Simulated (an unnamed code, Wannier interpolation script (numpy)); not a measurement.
# CoReGe: intrinsic spin Hall effect, part 2 of 2

Wanted: a Wannier model of CoReGe with spin–orbit coupling and its spin Hall conductivity.

unnamed code; PBEsol, plane waves, spinors with spin–orbit coupling; Wannier interpolation.

So far. Step 2 (Self-consistent run): The moments are lost. Step 3 (Wannier functions): The run wrote the overlaps, projections and energies for the next step.

## Step 4: Berry-phase sums

Level of this step: Wannier interpolation of PBEsol plane-wave DFT on spinors with spin-orbit coupling, norm-conserving fully relativistic potentials; rigid bands, intrinsic parts; majority spin along the axis (Wannier interpolation script (numpy)).

The spin Berry curvature peaks sharply where spin–orbit coupling splits states near the Fermi energy, so the sum is repeated on finer meshes, and a temperature smooths the occupation step.

A script picks the subspace from the projections, lowers the spread by a short descent, and takes spin and orbital operators from the orthonormalised projections. Pairs of states closer than 0.02 eV are damped in the spin and orbital sums (the key broadening serves the optics alone). Meshes are rounded to multiples of the Wannier mesh, and the results are averaged over the point group, which imposes its zeros and equalities. The tops of the windows are set anew from the energies on the Wannier mesh. The key l_leaves_out drops the listed p shells from the orbital operator. Vectors are given as (σ_yz, σ_zx, σ_xy). The axis is that of the majority spin, which the programs print as a positive magnetization (up less down electrons); the magnetic moment of electrons points against their spin, so papers that count along it give the other sign.

The input, berry.in:

```
seed = w
model = projections
fermi_energy = 20.11636
temperature = 300
threads = 4
electrons = 40
meshes = 12 12 12  24 24 24  39 39 39
reduce_mesh = true
outer_window = 7.27 63.41
frozen_window = 7.27 22.12
subspace_iterations = 15
spread_steps = 150
start = atomic
l_leaves_out = 3 4 9 10  # p shells of the metals
broadening = 0.1
bands_file = bands.tsv
path = 0 0 0  0.50000006 3.3e-09 0  0.33333337 0.3333333 0  0 0 0  0 0 0.5  0.50000006 3.3e-09 0.5
check_window = 1.5
```

Started as:

```
$ python berry.py berry.in
```

Log:

```text
Wannier interpolation of Berry-phase quantities

 bands 246, functions 88, k-points 27 (3 3 3), neighbours 8
 states in the outer window: 186 to 192; frozen: 46 to 52
 subspace: Omega_I = 62.4429 A^2 after 15 iterations; least singular value of the projections 6.09e-02; spread descent 150 steps; share on the trial orbitals 0.9852
 total spread 79.7487 A^2
   n      centre (A)                     spread (A^2)
   1   -0.0187    0.6921    0.4150     1.0682
   2    0.0544   -0.3261    0.1038     1.0828
   3    0.0097   -0.6808    3.0547     1.0802
   4    0.2669    0.4445    3.0311     1.1064
   5   -0.2352    0.3972   -0.4366     1.1212
   6    0.4829    0.4039   -0.4221     1.0955
[...]
sums are averaged over 48 operations of the point group (24 with time reversal)
 Fermi level of the model for 40 electrons at 300 K: 20.1246 eV (+8 meV from the typed one)

 bands on the path within 1.5 eV of the Fermi level: miss against the run's own, r.m.s. 19.3 meV, largest 185 meV (2914 levels)
 model ready after 94 s

 anomalous Hall conductivity at the Fermi level (S/cm)
   mesh            T = 0: yz          zx          xy    |  T: yz          zx          xy       seconds   points summed
   12   12   12          0.0         0.0         0.0  |         0.0         0.0         0.0      13.4      1728
   24   24   24          0.0         0.0         0.0  |         0.0         0.0         0.0      11.0      1350
   39   39   39          0.0         0.0         0.0  |         0.0         0.0         0.0      30.4      3969
 mesh 12 12 12: spin Hall z:xy x:yz y:zx    -978.6    -435.9    -364.7; orbital    -994.9    2171.9    4518.5; Nernst   0.000   0.000   0.000
 mesh 24 24 24: spin Hall z:xy x:yz y:zx    -988.1    -456.0    -385.9; orbital    -913.0    2195.2    4466.8; Nernst   0.000   0.000   0.000
 mesh 39 39 39: spin Hall z:xy x:yz y:zx    -981.5    -442.3    -379.4; orbital    -932.5    2196.3    4471.1; Nernst   0.000   0.000   0.000
 largest part removed by the averaging on the shifted mesh 12 12 12 (noise of model and mesh): ahc 38, shc 42, ohc 53

 at the Fermi level, T = 300 K: states below 40.003, density of states 8.686 /eV a cell
[...]
plasma energies xx yy zz (eV):    3.305    3.305    2.521
[...]
spin Hall conductivity ((hbar/e) S/cm); rows current, columns field
   x         0.0        0.0        0.0
             0.0        0.0     -442.3
             0.0      379.4        0.0
   y         0.0        0.0      442.3
             0.0        0.0        0.0
          -379.4        0.0        0.0
   z         0.0     -981.5        0.0
           981.5        0.0        0.0
             0.0        0.0        0.0
 orbital (atom-centred) Hall conductivity ((hbar/e) S/cm); rows current, columns field
   x         0.0        0.0        0.0
             0.0        0.0     2196.3
             0.0    -4471.1        0.0
   y         0.0        0.0    -2196.3
             0.0        0.0        0.0
          4471.1        0.0        0.0
   z         0.0     -932.5        0.0
           932.5        0.0        0.0
             0.0        0.0        0.0
[...]
done after 149 s
```

Run time: 2.5 min. Hardware: 4 threads of Arm Neoverse V1, shared host; peak memory 1 GiB; 5.4 min of CPU time.

The model follows the run's bands within 1.5 eV of the Fermi energy to 19 meV r.m.s. and 185 meV at worst, inside the 50 and 400 meV that were set as limits.

Wannier model against the run's bands. Electronic bands along the path, in eV, zero at the Fermi level of the self-consistent run; # counts the bands kept:

| point | #33 | #34 | #35 | #36 | #37 | #38 | #39 | #40 |
| --- | --- | --- | --- | --- | --- | --- | --- | --- |
| Γ | 0.40 | 0.40 | 0.48 | 0.48 | 1.49 | 1.49 | 1.73 | 1.73 |
| M | -0.50 | -0.49 | -0.36 | -0.35 | 0.05 | 0.05 | 0.12 | 0.12 |
| K | -1.01 | -1.01 | -0.73 | -0.73 | -0.43 | -0.43 | 0.91 | 0.91 |
| Γ | 0.40 | 0.40 | 0.48 | 0.48 | 1.49 | 1.49 | 1.73 | 1.73 |
| A | -0.04 | -0.03 | -0.02 | -0.02 | 0.01 | 0.02 | 0.02 | 0.02 |
| L | -0.54 | -0.53 | -0.53 | -0.52 | 0.05 | 0.05 | 0.05 | 0.06 |

The same for DFT:

| point | #33 | #34 | #35 | #36 | #37 | #38 | #39 | #40 |
| --- | --- | --- | --- | --- | --- | --- | --- | --- |
| Γ | 0.40 | 0.40 | 0.48 | 0.48 | 1.49 | 1.49 | 1.73 | 1.73 |
| M | -0.46 | -0.46 | -0.34 | -0.34 | 0.05 | 0.05 | 0.11 | 0.11 |
| K | -1.01 | -1.01 | -0.73 | -0.73 | -0.43 | -0.43 | 0.91 | 0.91 |
| Γ | 0.40 | 0.40 | 0.48 | 0.48 | 1.49 | 1.49 | 1.73 | 1.73 |
| A | -0.03 | -0.03 | -0.03 | -0.03 | 0.02 | 0.02 | 0.02 | 0.02 |
| L | -0.50 | -0.50 | -0.50 | -0.50 | 0.04 | 0.04 | 0.04 | 0.04 |

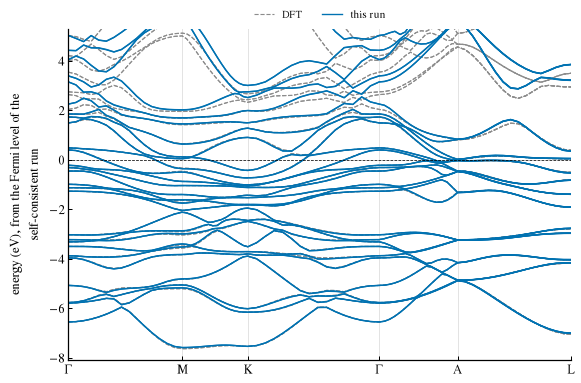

Electronic bands along the path; dashed: DFT.

On the meshes from coarse to fine the spin Hall component z:xy at 300 K reads -979, -988 and -982 (hbar/e) S/cm. The last step changes it by under 1 %, so at the Fermi energy the sum has settled for this model.

T = 300 K, mesh [39, 39, 39]. The spin Hall conductivity by shift of the Fermi energy, zero at the neutral filling; values in (hbar/e) S/cm:

| shift of the Fermi energy (eV) | z:xy | x:yz | y:zx |
| --- | --- | --- | --- |
| -1.4 | -753 | -624 | -623 |
| -1.2 | 499 | -172 | -148 |
| -1.0 | 303 | 334 | -20 |
| -0.8 | 417 | 189 | -134 |
| -0.6 | 204 | -133 | -385 |
| -0.4 | 263 | -62.6 | -280 |
| -0.2 | -962 | 198 | 56.5 |
| 0.0 | -981 | -442 | -379 |
| 0.2 | -63.3 | -439 | 95.5 |
| 0.4 | 1 | -458 | -197 |
| 0.6 | -169 | -215 | -68.2 |
| 0.8 | -3.3 | 35.6 | -31 |
| 1.0 | 270 | 132 | -12.3 |
| 1.2 | 449 | 184 | -3.90 |
| 1.4 | 642 | 207 | -8.70 |

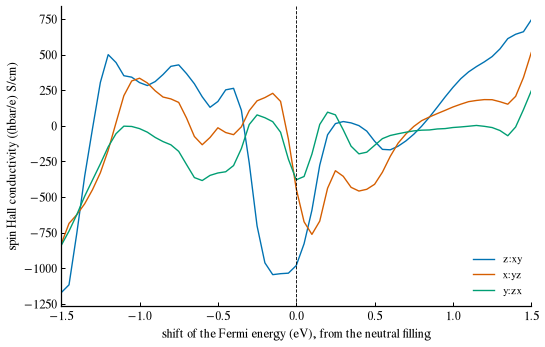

Spin Hall conductivity, plotted against shift of the Fermi energy.

Lorentzian half width 0.1 eV; sound only where both levels lie in the frozen window. Table of interband conductivity by photon energy:

| photon energy (eV) | Re xx = Re yy (S/cm) | Re zz (S/cm) |
| --- | --- | --- |
| 0.0000 | 4543 | 4256 |
| 0.2500 | 7911 | 7333 |
| 0.5000 | 8692 | 7916 |
| 0.7500 | 6780 | 7162 |
| 1.0000 | 5724 | 6753 |
| 1.2500 | 5290 | 7300 |
| 1.5000 | 5155 | 6503 |
| 1.7500 | 5097 | 5235 |
| 2.0000 | 4392 | 4373 |
| 2.2500 | 4381 | 4327 |
| 2.5000 | 5182 | 4976 |
| 2.7500 | 6056 | 7598 |
| 3.0000 | 6205 | 8766 |
| 3.2500 | 6555 | 9352 |
| 3.5000 | 6265 | 8123 |
| 3.7500 | 5949 | 7665 |
| 4.0000 | 6091 | 7961 |
| 4.2500 | 5948 | 8252 |
| 4.5000 | 6377 | 8703 |
| 4.7500 | 6677 | 7975 |
| 5.0000 | 7562 | 7506 |
| 5.2500 | 8542 | 8701 |
| 5.5000 | 9396 | 9568 |
| 5.7500 | 9627 | 9767 |
| 6.0000 | 9470 | 9950 |

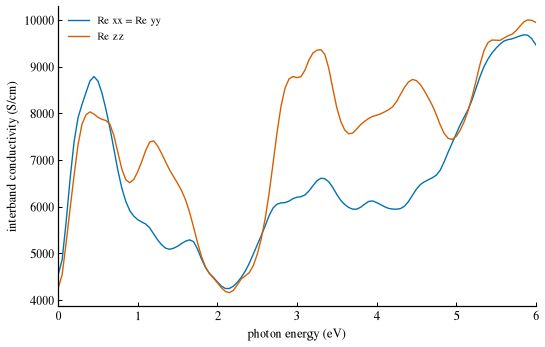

Interband conductivity against photon energy.

## Step 5: A check by hand

The volume an atom is 13.44 Å³, and its cube root, d = 2.38 Å, serves as a length scale. One conductance quantum over that length gives (e²/h)/d = 3.874×10⁻⁵ S / 2.38×10⁻⁸ cm = 1628 S/cm. The computed -982 (ħ/e) × S/cm is -0.60 of that. For a sample with a resistivity of 50 μΩ cm (σ = 2×10⁴ S/cm, a value assumed for the example) the spin Hall angle, θ = (2e/ħ) σ_s/σ, would be 2 × -982/20000 = -9.8 %; authors who leave out the factor 2 quote half of that.

## Step 6: What came out

| Property | Result |
| --- | --- |
| state | non-magnetic |
| spin Hall conductivity z:xy (spin:current,field) at 300 K | -982 (hbar/e) S/cm |
| Wannier functions | 88, miss along the path 19 meV r.m.s. near the Fermi energy |

The spin Hall conductivity z:xy is -982 (hbar/e) S/cm, a sizeable value. Within ±1.0 eV this spin Hall component is largest in size, about -1045, with the Fermi energy shifted by -0.15 eV, and it changes sign in that range; away from zero shift the mesh wasn't checked. Only the intrinsic part is computed; wherever there are carriers, scattering adds side-jump and skew parts of either sign. The typed moments were lost or fell under 0.15 μB, so the values are those of a state taken as non-magnetic. The atoms were not relaxed.

[Logs and program files are shortened in this print: banners, set-up blocks, solver, clock and traceback lines can be left out without a mark of their own.]

[Logs are printed without paths, hosts, clocks, repeated set-up lines and the standing remarks that a program may print on its own settings, such as how far it seeks lower states.]

[Hosts, paths, dates, database ids (printed as entryN), source tags and the programs' standing remarks are cut or masked in the printed files.]

[Where a cell is said to come from a database of computed structures, the database is the Materials Project.]

[Lattice constants of own cells that a recipe calls measured were typed without a cited source.]
